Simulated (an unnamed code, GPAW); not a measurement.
# Polarisability and absorbance of two-dimensional MoSeS (model structure)

Aim: how much light one layer of MoSeS (model structure) absorbs, and at which energies. The cell was made here by substitution or stacking, whether or not such a phase is known. The cell is first relaxed with the unnamed code.

Main program and level: GPAW 26.7.0; DFT, PBE, plane-wave PAW (GPAW data sets), scalar-relativistic, RPA, optical limit.

**1. Starting point**

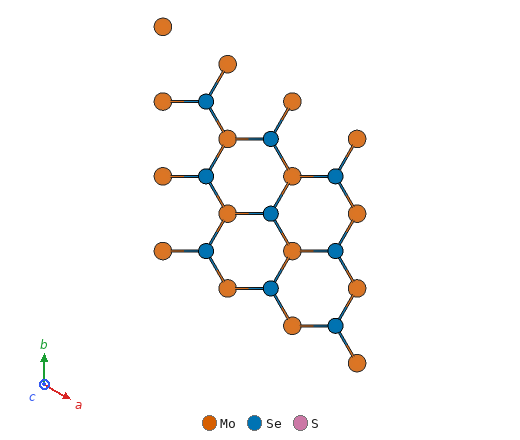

Start, viewed from above; molybdenum orange, selenium blue, sulfur pink. 3×3×1 cells are drawn. Bonds to atoms that aren't drawn are left out. S lies hidden behind other atoms in this view. Some periodic images of atoms are drawn too.

The cell holds 3 atoms: 1 Mo, 1 Se and 1 S. Its edges and angles: a = 3.287 Å, b = 3.287 Å, c = 30.293 Å, α = 90.0°, β = 90.0°, γ = 120.0°. The S of the upper face replaced by Se in a single layer of MoS2. Vacuum lies along c. The height across the vacuum is the one that the program set for its solve, not the one typed.

**2. Relaxation**

Spectra hang on bond lengths, so the cell is first brought to its minimum.

This step: DFT, PBE, plane-wave PAW, default files, scalar-relativistic, relaxation (unnamed code).

The input, input.yaml:

```yaml
crystal:
  lattice:
    - [3.2865315916, 2.9e-09, 0.0]
    - [-1.6432657983, 2.8462198472, 0.0]
    - [0.0, 0.0, 19.130296]
  atoms:
    - { symbol: Mo, position: [0.0, 0.0, 0.5] }
    - { symbol: Se, position: [0.6666666667, 0.3333333333, 0.5848495] }
    - { symbol: S, position: [0.6666666667, 0.3333333333, 0.4151505] }
  periodic: [true, true, false]
kpoints:
  mp_grid: { grid: [8, 8, 1] }
scf:
  occupations: { method: fermi_dirac, width: 0.05 }
hamiltonian:
  xc: pbe
output:
  forces: true
  stress: true
  write_density: true
  write_potential: true
  elf: true
  volumetric_format: npy
relax:
  f_tol: 0.02
  max_steps: 50
  cell: {}
```

Started as:

```bash
dft run input.yaml --threads 1 --pin off --max-ram 4096MiB --backend cpu --events-out ev --progress --plain --runs-dir out
```

Numbers of over 12 decimals in the logs are rounded to 6 here.

The program printed:

```text
Warning: crystal.periodic: the lattice vector that does not repeat stood 0.000° off the slab's normal, 19.130 Å along it as the deck builds it. The run solves the slab on a vector along the normal, 30.293 Å long, with every atom where it was (on the deck's vector they left 15.88 Å outside them, and the widest stretch free of ions among them is 1.62 Å). A fractional position that the run reports is one of the run's ce [...]
crystal.periodic: the lattice vector that does not repeat stood 0.000° off the slab's normal, 19.130 Å along it as the deck builds it. The run solves the slab on a vector along the normal, 30.293 Å long, with every atom where it was (on the deck's vector they left 15.88 Å outside them, and the widest stretch free of ions among them is 1.62 Å). A fractional position that the run reports is one of the run's cell, which [...]
Engine: dft, aarch64-unknown-linux-gnu
Pseudopotentials: kind: paw
Pseudopotential: Mo, paw, valence charge 14, recommended cutoff 420 eV (normal), Mo.paw
Pseudopotential: Se, paw, valence charge 16, recommended cutoff 420 eV (normal), Se.paw
Pseudopotential: S, paw, valence charge 6, recommended cutoff 420 eV (normal), S.paw
Functional definition: PBE
  parameter kappa = 0.804
  parameter beta = 0.066725
  exchange = pbe_x(kappa = kappa, mu = beta*pi^2/3)
  correlation = pbe_c(beta = beta)
Crystal: 3 atoms, lattice volume = 283.365 Å³
Basis set: ecut = 420 eV, 5669 PW (Γ), exchange–correlation on 48×48×432 points (8 copies of the dense FFT grid, shifted against one another)
Bands: 22, of which v1, the nominal top of the filled ones, is band 18 counted from 1 (17 counted from 0)
Symmetry: 6 space group operations
Space group: P3m1 (ITA 156), of the structure as read, at distance tolerance 6.6e-5 Å
k-points: 10 of 64 (time reversal used)
Non-local potential: Mo, projectors of the file, l = 0: 3, l = 1: 2, l = 2: 2, l = 3: 1
Non-local potential: Se, projectors of the file, l = 0: 2, l = 1: 2, l = 2: 3, l = 3: 1
Non-local potential: S, projectors of the file, l = 0: 2, l = 1: 2, l = 2: 2
PAW form: soft (Blöchl's): semilocal exchange-correlation on the pseudo side does not see the compensation charge
PAW one-centre angular grid: Mo, 590 points (default); XC on 64 Gauss nodes
PAW one-centre angular grid: Se, 590 points (default); XC on 64 Gauss nodes
PAW one-centre angular grid: S, 110 points (default); XC on 64 Gauss nodes
Initial density: superposition of atomic densities (neutral atoms: chi_scale 0, normalization atom), corrected by the library's trained network
Initial wavefunctions: pseudopotential atomic-orbital guess
Functional: x = pbe(κ = 0.804, μ = 0.219515), c = pbe(β = 0.066725)
SCF iter   1: F=—  HF=-11329.381847 eV  |F-HF|=—  |Δ(HF+E_count)|=         —  Δρ=2.83e-3  dr2=1.54e-1  ethr=1.77e-3  ⟨swp⟩=13.8  Hψ=1765  notcnv=0
preconditioner: auto → Resta (q_TF=auto, 1.934 Å⁻¹)  ε∞=2.5  [insulator: Δε(μ)=1.713 eV  Ē_g=7.648 eV  σ=0.050 eV  W_gap=1.00  n_scr=18 (ndim 8)  ℏωp=9.4 eV  f_vac=0.768  D(μ)=0.00/eV (n_scr^D=0)  ε∞_Penn≈2.5  vacuum switching on, ρ_ref=4.2e-3 e/Å³]
SCF iter   2: F=—  HF=-11329.406526 eV  |F-HF|=—  |Δ(HF+E_count)|=   2.47e-2  Δρ=3.66e-3  dr2=3.65e-1  ethr=4.27e-4  ⟨swp⟩=4.3  Hψ=497  notcnv=0  recentre
SCF iter   3: F=—  HF=-11329.374619 eV  |F-HF|=—  |Δ(HF+E_count)|=   3.19e-2  Δρ=1.42e-3  dr2=4.78e-3  ethr=4.27e-4  ⟨swp⟩=3.2  Hψ=345  notcnv=0
SCF iter   4: F=—  HF=-11329.378028 eV  |F-HF|=—  |Δ(HF+E_count)|=   3.41e-3  Δρ=5.32e-4  dr2=2.51e-3  ethr=1.33e-5  ⟨swp⟩=3.4  Hψ=444  notcnv=0
SCF iter   5: F=—  HF=-11329.377805 eV  |F-HF|=—  |Δ(HF+E_count)|=   2.23e-4  Δρ=1.87e-4  dr2=2.20e-4  ethr=6.97e-6  ⟨swp⟩=2.6  Hψ=291  notcnv=0
SCF iter   6: F=—  HF=-11329.377780 eV  |F-HF|=—  |Δ(HF+E_count)|=   2.47e-5  Δρ=7.66e-5  dr2=1.62e-5  ethr=6.12e-7  ⟨swp⟩=3.3  Hψ=421  notcnv=0
SCF iter   7: F=—  HF=-11329.377715 eV  |F-HF|=—  |Δ(HF+E_count)|=   6.51e-5  Δρ=1.40e-5  dr2=4.74e-7  ethr=4.50e-8  ⟨swp⟩=3.0  Hψ=459  notcnv=0
SCF iter   8: F=—  HF=-11329.377715 eV  |F-HF|=—  |Δ(HF+E_count)|=   7.40e-9  Δρ=4.94e-6  dr2=1.14e-7  ethr=2.78e-10  ⟨swp⟩=16.5  Hψ=2446  notcnv=0
SCF iter   9: F=-11329.377715 eV  HF=-11329.377715 eV  |F-HF|=7.40e-9  |Δ(HF+E_count)|=   1.32e-7  Δρ=1.63e-6  dr2=1.77e-8  ethr=2.78e-10  ⟨swp⟩=13.0  Hψ=1855  notcnv=0
SCF 1 converged in 9 iterations: F = -11329.377715 eV  dr2 = 1.77e-8
  greatest PAW one-centre occupation: 1.000 electrons in one spin orbital (limit 2), on the Se atom at site 1 (counted from 0), in its partial waves of l = 2
relax step   1: F+E_penalty+E_count = -11329.37771503 eV  Δ(F+E_penalty+E_count) = +0.000e0 eV  max|allowed force component| = 2.290e0 eV/Å  Δτ_max = 0.0000 Å  P = -1.731 N/m  Ω = 283.365 Å³  fix = [c, alpha, beta]  reactions: c -0.000 N/m  (9 SCF iters, dr2 threshold 1.00e-7 eV, accepted)
Crystal: 3 atoms, lattice volume = 277.662 Å³
Basis set: ecut = 420 eV, 5537 PW (Γ), exchange–correlation on 48×48×432 points (8 copies of the dense FFT grid, shifted against one another)
Initial density: handed on by an earlier stage of this run
Initial wavefunctions: those handed on with the density
iter 1 solved again at ethr=2.22e-4 eV; its pass at ethr=3.10e-3 eV (dr2=8.01e-2 eV) is discarded
SCF iter   1: F=—  HF=-11329.476639 eV  |F-HF|=—  |Δ(HF+E_count)|=         —  Δρ=3.85e-3  dr2=8.06e-2  ethr=2.22e-4  ⟨swp⟩=2.7  Hψ=1770  notcnv=0
preconditioner: auto → Resta (q_TF=auto, 1.941 Å⁻¹)  ε∞=2.5  [insulator: Δε(μ)=1.534 eV  Ē_g=7.818 eV  σ=0.050 eV  W_gap=1.00  n_scr=18 (ndim 8)  ℏωp=9.5 eV  f_vac=0.768  D(μ)=0.00/eV (n_scr^D=0)  ε∞_Penn≈2.5  vacuum switching on, ρ_ref=4.4e-3 e/Å³]
SCF iter   2: F=—  HF=-11329.480205 eV  |F-HF|=—  |Δ(HF+E_count)|=   3.57e-3  Δρ=2.76e-3  dr2=1.77e-1  ethr=2.22e-4  ⟨swp⟩=3.0  Hψ=359  notcnv=0
SCF iter   3: F=—  HF=-11329.466045 eV  |F-HF|=—  |Δ(HF+E_count)|=   1.42e-2  Δρ=1.63e-3  dr2=7.36e-3  ethr=2.22e-4  ⟨swp⟩=2.8  Hψ=346  notcnv=0
SCF iter   4: F=—  HF=-11329.466464 eV  |F-HF|=—  |Δ(HF+E_count)|=   4.19e-4  Δρ=5.79e-4  dr2=1.51e-3  ethr=2.04e-5  ⟨swp⟩=2.2  Hψ=372  notcnv=0
SCF iter   5: F=—  HF=-11329.466362 eV  |F-HF|=—  |Δ(HF+E_count)|=   1.02e-4  Δρ=3.48e-4  dr2=4.26e-4  ethr=4.21e-6  ⟨swp⟩=3.2  Hψ=330  notcnv=0
SCF iter   6: F=—  HF=-11329.466373 eV  |F-HF|=—  |Δ(HF+E_count)|=   1.07e-5  Δρ=1.66e-4  dr2=2.52e-4  ethr=1.18e-6  ⟨swp⟩=3.3  Hψ=418  notcnv=0
SCF iter   7: F=—  HF=-11329.466352 eV  |F-HF|=—  |Δ(HF+E_count)|=   2.09e-5  Δρ=3.66e-5  dr2=7.46e-6  ethr=7.00e-7  ⟨swp⟩=2.9  Hψ=336  notcnv=0
[...]
iter 1 solved again at ethr=2.52e-5 eV; its pass at ethr=3.10e-3 eV (dr2=9.08e-3 eV) is discarded
SCF iter   1: F=—  HF=-11329.494813 eV  |F-HF|=—  |Δ(HF+E_count)|=         —  Δρ=1.34e-3  dr2=8.82e-3  ethr=2.52e-5  ⟨swp⟩=3.0  Hψ=1570  notcnv=0
preconditioner: auto → Resta (q_TF=auto, 1.941 Å⁻¹)  ε∞=2.5  [insulator: Δε(μ)=1.732 eV  Ē_g=7.792 eV  σ=0.050 eV  W_gap=1.00  n_scr=18 (ndim 8)  ℏωp=9.5 eV  f_vac=0.768  D(μ)=0.00/eV (n_scr^D=0)  ε∞_Penn≈2.5  vacuum switching on, ρ_ref=4.4e-3 e/Å³]
SCF iter   2: F=—  HF=-11329.495214 eV  |F-HF|=—  |Δ(HF+E_count)|=   4.01e-4  Δρ=9.22e-4  dr2=1.97e-2  ethr=2.45e-5  ⟨swp⟩=2.9  Hψ=393  notcnv=0
SCF iter   3: F=—  HF=-11329.493658 eV  |F-HF|=—  |Δ(HF+E_count)|=   1.56e-3  Δρ=5.81e-4  dr2=1.01e-3  ethr=2.45e-5  ⟨swp⟩=2.7  Hψ=362  notcnv=0
SCF iter   4: F=—  HF=-11329.493593 eV  |F-HF|=—  |Δ(HF+E_count)|=   6.53e-5  Δρ=1.54e-4  dr2=3.88e-5  ethr=2.81e-6  ⟨swp⟩=3.0  Hψ=391  notcnv=0
SCF iter   5: F=—  HF=-11329.493601 eV  |F-HF|=—  |Δ(HF+E_count)|=   7.66e-6  Δρ=6.16e-5  dr2=2.19e-5  ethr=1.08e-7  ⟨swp⟩=3.6  Hψ=477  notcnv=0
SCF iter   6: F=—  HF=-11329.493599 eV  |F-HF|=—  |Δ(HF+E_count)|=   1.35e-6  Δρ=2.67e-5  dr2=4.94e-6  ethr=6.08e-8  ⟨swp⟩=3.0  Hψ=340  notcnv=0
SCF iter   7: F=-11329.493599 eV  HF=-11329.493599 eV  |F-HF|=1.31e-7  |Δ(HF+E_count)|=   5.27e-7  Δρ=8.40e-6  dr2=2.87e-7  ethr=8.33e-10  ⟨swp⟩=14.5  Hψ=2362  notcnv=0
SCF 3 converged in 7 iterations: F = -11329.493599 eV  dr2 = 2.87e-7
relax step   3: F+E_penalty+E_count = -11329.49359870 eV  Δ(F+E_penalty+E_count) = -2.725e-2 eV  max|allowed force component| = 1.176e-1 eV/Å  Δτ_max = 0.0306 Å  P = -0.192 N/m  Ω = 277.283 Å³  energy of the carried Pulay correction = +1.457e-4 eV  fix = [c, alpha, beta]  reactions: c -0.000 N/m  (7 SCF iters, dr2 threshold 3.00e-7 eV, accepted)
[...]
relax step   4: F+E_penalty+E_count = -11329.49419922 eV  Δ(F+E_penalty+E_count) = -6.005e-4 eV  max|allowed force component| = 3.418e-2 eV/Å  Δτ_max = 0.0073 Å  P = +0.050 N/m  Ω = 277.276 Å³  energy of the carried Pulay correction = +1.459e-4 eV  fix = [c, alpha, beta]  reactions: c +0.000 N/m  (6 SCF iters, dr2 threshold 3.00e-7 eV, accepted)
[...]
relax step   5: F+E_penalty+E_count = -11329.49423788 eV  Δ(F+E_penalty+E_count) = -3.866e-5 eV  max|allowed force component| = 7.791e-4 eV/Å  Δτ_max = 0.0015 Å  P = +0.000 N/m  Ω = 277.310 Å³  energy of the carried Pulay correction = +1.451e-4 eV  fix = [c, alpha, beta]  reactions: c +0.000 N/m  (5 SCF iters, dr2 threshold 7.30e-8 eV, accepted)
Initial wavefunctions: pseudopotential atomic-orbital guess (no wavefunctions were taken with the density)
iter 1 solved again at ethr=4.41e-8 eV; its pass at ethr=3.10e-3 eV (dr2=1.59e-5 eV) is discarded
SCF iter   1: F=—  HF=-11329.494086 eV  |F-HF|=—  |Δ(HF+E_count)|=         —  Δρ=1.29e-5  dr2=8.93e-8  ethr=4.41e-8  ⟨swp⟩=7.3  Hψ=2964  notcnv=0
preconditioner: auto → Resta (q_TF=auto, 1.941 Å⁻¹)  ε∞=2.5  [insulator: Δε(μ)=1.707 eV  Ē_g=7.811 eV  σ=0.050 eV  W_gap=1.00  n_scr=18 (ndim 8)  ℏωp=9.5 eV  f_vac=0.768  D(μ)=0.00/eV (n_scr^D=0)  ε∞_Penn≈2.5  vacuum switching on, ρ_ref=4.4e-3 e/Å³]
SCF iter   2: F=—  HF=-11329.494092 eV  |F-HF|=—  |Δ(HF+E_count)|=   5.81e-6  Δρ=6.74e-6  dr2=5.62e-8  ethr=2.48e-10  ⟨swp⟩=3.7  Hψ=538  notcnv=0
SCF iter   3: F=—  HF=-11329.494092 eV  |F-HF|=—  |Δ(HF+E_count)|=   2.51e-8  Δρ=3.73e-6  dr2=1.63e-7  ethr=1.56e-10  ⟨swp⟩=3.2  Hψ=351  notcnv=0  recentre
SCF iter   4: F=—  HF=-11329.494092 eV  |F-HF|=—  |Δ(HF+E_count)|=   1.01e-8  Δρ=1.07e-6  dr2=2.04e-9  ethr=1.56e-10  ⟨swp⟩=2.5  Hψ=308  notcnv=0
SCF iter   5: F=—  HF=-11329.494092 eV  |F-HF|=—  |Δ(HF+E_count)|=   1.26e-9  Δρ=4.29e-7  dr2=9.94e-10  ethr=5.66e-12  ⟨swp⟩=3.2  Hψ=501  notcnv=0
SCF iter   6: F=—  HF=-11329.494092 eV  |F-HF|=—  |Δ(HF+E_count)|=  1.09e-11  Δρ=1.94e-7  dr2=5.97e-11  ethr=2.76e-12  ⟨swp⟩=2.9  Hψ=291  notcnv=0
SCF iter   7: F=-11329.494092 eV  HF=-11329.494092 eV  |F-HF|=8.73e-11  |Δ(HF+E_count)|=  4.33e-10  Δρ=5.62e-8  dr2=1.43e-11  ethr=1.00e-12  ⟨swp⟩=13.6  Hψ=1615  notcnv=0
SCF 6 converged in 7 iterations: F = -11329.494092 eV  dr2 = 1.43e-11
relax step   6: F+E_penalty+E_count = -11329.49409165 eV  Δ(F+E_penalty+E_count) = +1.462e-4 eV  max|allowed force component| = 7.472e-4 eV/Å  Δτ_max = 0.0000 Å  P = +0.001 N/m  Ω = 277.310 Å³  fix = [c, alpha, beta]  reactions: c +0.000 N/m  stress off target by 1.29e-3 N/m on what of the cell is left free  SCF on the basis re-selected at this cell (its energy is not comparable with the rows above)  (7 SCF iters)
basis re-selected at this cell: Δ(F+E_penalty+E_count) = +1.462e-4 eV, ΔP = +0.001 N/m vs the last step (what re-selecting the basis moved, of the pressure what is left beyond the Pulay correction that the steps carried, after the strain that the cell walked since its last selection, with what the two solves' SCF thresholds leave and, on support functions, any second-order correction that the steps lacked; it is no m [...]
WARN: The output density's exchange-correlation potential varies sharply where the density is thin. Do not read a vacuum level from v_tot or v_xc, or from such a field of the output density. On a cell that repeats whose density bears no net charge and no dipole along the vacuum's axis use v_es (v_loc + v_h of the components); under efield.dipole_correction with no amplitude use v_es + v_field, which holds any externa [...]
SCF converged after 7 iterations
Free energy (F): -11329.494092 eV
Harris-Foulkes:  -11329.494092 eV  (|F-HF|=8.73e-11)
Internal energy: -11329.494092 eV  (E = F + TS)
E sigma→0 (E₀):  -11329.494092 eV
Fermi energy:    -4.821844 eV
--- Per-component energies (eV) ---
  E_band       = -1096.958876
  E_kinetic    = 666.468667
  E_local      = -81445.964000  (includes V_loc(G=0)·N_el)
  E_nonlocal   = -424.520886
  E_hartree    = 40225.961748
  E_xc         = -385.125064
  E_vxc        = -415.064153  (∫ρ·V_xc dr)
  E_paw        = -5712.751519  (= ΣΔE_a)
  E_vpaw       = 70.198475  (= ΣTr[D̂ρ^β])
  E_aug_tail   = -0.000558  (compensation charges beyond the density's cutoff)
  E_ewald      = 35746.437519
  E_smearing   = -0.000000  (= −TS)
  E_closure    = -0.000000  (closes the sum)
  Σ components = -11329.494092   (vs F -11329.494092, Δ=0.00e0)
--- Forces (eV/Å), atoms counted from 1 ---
  atom   1  Mo    -0.00000000     0.00000000     0.00074722
  atom   2  Se    -0.00000000     0.00000000    -0.00051243
  atom   3  S     -0.00000000     0.00000000    -0.00023483
  max |Σ_I F_I| component: 3.79e-8 eV/Å
--- 2D stress c σ (N/m, compression-positive) ---
        0.001286       0.000000       0.000000
        0.000000       0.001286       0.000000
        0.000000       0.000000       0.000000
  P = ½ c Tr σ = 0.0013 N/m
--- Band table (eV; the first three rows and the last of 10) ---
  k-point 0: bands = [... 14 lower, -7.5327, -6.8425, -6.8425, -5.6447, -2.8442, -2.8442, -2.5217, -2.5217]
  k-point 1: bands = [... 14 lower, -7.9454, -7.1022, -6.7228, -5.7533, -3.2738, -3.0613, -2.8434, -2.4722]
  k-point 2: bands = [... 14 lower, -8.0246, -7.0895, -7.0452, -6.2837, -3.7153, -3.3213, -2.8328, -1.9258]
  k-point 9: bands = [... 14 lower, -8.8089, -8.5942, -7.6287, -5.7608, -3.9374, -2.7372, -2.4831, -1.1896]
  the weakly bound empty levels are not read free of the cell's end (no_gap_told)
--- Relaxed structure (5 steps of the walk, 5 accepted, 1 SCFs on fresh bases) ---
  F+E_penalty+E_count = -11329.49409165 eV   max|allowed force component| = 7.472e-4 eV/Å   (the final SCF, on the basis selected at the relaxed cell)
  cell:  # Å, volume = 277.3102 Å³
    - [3.251232, 2.862299156194814e-9, 0]
    - [-1.625616, 2.815650, 0]
    - [0, 0, 30.292784]
  atoms:
    - { symbol: Mo, position: [6.101888331751648e-17, 3.766760775883917e-17, 0.313821] }
    - { symbol: Se, position: [0.666667, 0.333333, 0.370071] }
    - { symbol: S, position: [0.666667, 0.333333, 0.263378] }
```

It took 35 s on 1 thread of Arm Neoverse V2, shared host; peak memory 0.46 GiB.

With the open boundary the program solves in a cell lengthened to 30.3 Å along the normal; volumes below are of that cell.

Relaxation path:

| step | energy less that of the first step (eV) | largest force component (eV/Å) | volume (Å³) |
| --- | --- | --- | --- |
| 1 | 0.0000 | 2.2898 | 283.36 |
| 2 | -0.0886 | 1.2241 | 277.66 |
| 3 | -0.1159 | 0.1176 | 277.28 |
| 4 | -0.1165 | 0.0342 | 277.28 |
| 5 | -0.1165 | 0.0008 | 277.31 |
| 6* | -0.1164 | 0.0007 | 277.31 |

Relaxation steps marked * repeat the geometry before them on a plane-wave basis chosen anew for their cell, so energy and pressure can jump there.

Forces are held to the 6 operations that the run works with; a distortion that breaks them can't arise in this run.

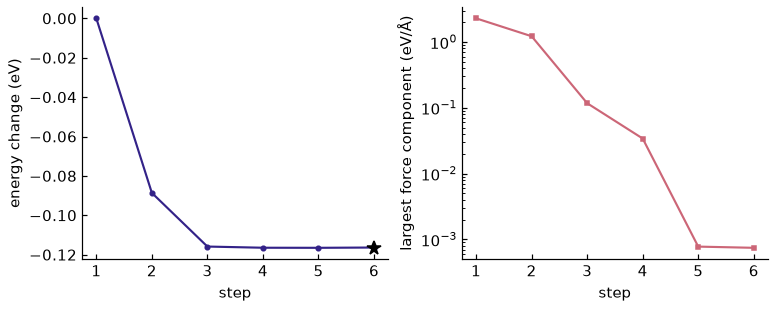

Energy and largest force along the relaxation. Stars mark steps on a basis chosen anew.

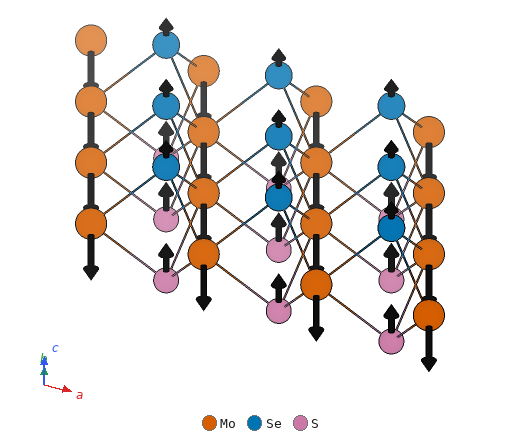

Displacements in the relaxation, exaggerated, measured against the changing cell; the longest in the cell stands for 0.06 Å. Bonds to atoms that aren't drawn are left out. 3×3×1 cells are drawn. Some periodic images of atoms are drawn too.

| cell as run | before | after | change |
| --- | --- | --- | --- |
| a (Å) | 3.287 | 3.251 | -1.1 % |
| b (Å) | 3.287 | 3.251 | -1.1 % |

The atoms that moved most (Å, along periodic axes as changes of fractional coordinates times the final cell, across vacuum about the mean position):

| atom | dx | dy | dz | length |
| --- | --- | --- | --- | --- |
| Mo1 | 0.000 | 0.000 | -0.059 | 0.059 |
| S3 | 0.000 | 0.000 | 0.036 | 0.036 |
| Se2 | 0.000 | 0.000 | 0.022 | 0.022 |

Final coordinates:

```xyz
3
Lattice="3.2512 0.0000 0.0000 -1.6256 2.8156 0.0000 0.0000 0.0000 30.2928" Properties=species:S:1:pos:R:3
Mo    0.0000    0.0000    9.5065
Se    1.6256    0.9385   11.2105
S     1.6256    0.9385    7.9784
```

The relaxation ends with a largest force component of 7.5e-4 eV/Å.

(Part 1 of 2 ends here.)

[Machine, clock and banner lines and Python warnings are left out of the logs.]

[Logs are printed without paths, hosts, clocks, repeated set-up lines and the standing remarks that a program may print on its own settings, such as how far it seeks lower states.]

[Hosts, paths, dates, database ids (printed as entryN), source tags and the programs' standing remarks are cut or masked in the printed files.]
